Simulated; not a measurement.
# Atoms in CrIr₃

CrIr₃, cubic, space group Pm3̄m (No. 221); a = 3.777 Å. This is the relaxed structure, by PBEsol.

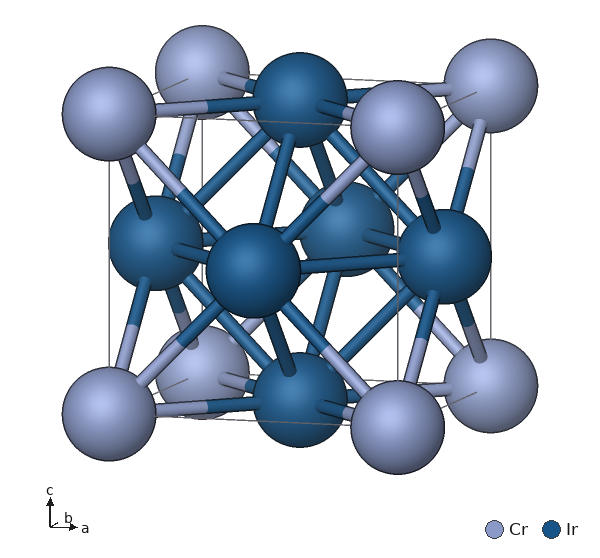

An atom on a face belongs half to this cell, one on an edge a quarter and one at a corner an eighth, since the neighbouring cells share it. That gives:

| element | place | drawn | share of each | atoms |
| --- | --- | --- | --- | --- |
| Cr | at a corner | 8 | 1/8 | 1 |
| Ir | on a face | 6 | 1/2 | 3 |

So the cell holds 1 Cr and 3 Ir, which is one formula unit of CrIr₃.

Its volume is 53.87 Å³ and the atoms in it weigh 628.65 u, so the density is 628.65 × 1.6605 / 53.87 = 19.38 g/cm³.

The run says nothing on whether this crystal structure is the stable one.

Run time: 2 min on 4 threads of Arm Neoverse V1, shared host (cell relaxation, PBEsol, spin-polarised, CrIr3, 4 atoms, k-mesh 10×10×10, cutoff 1278.9 eV).
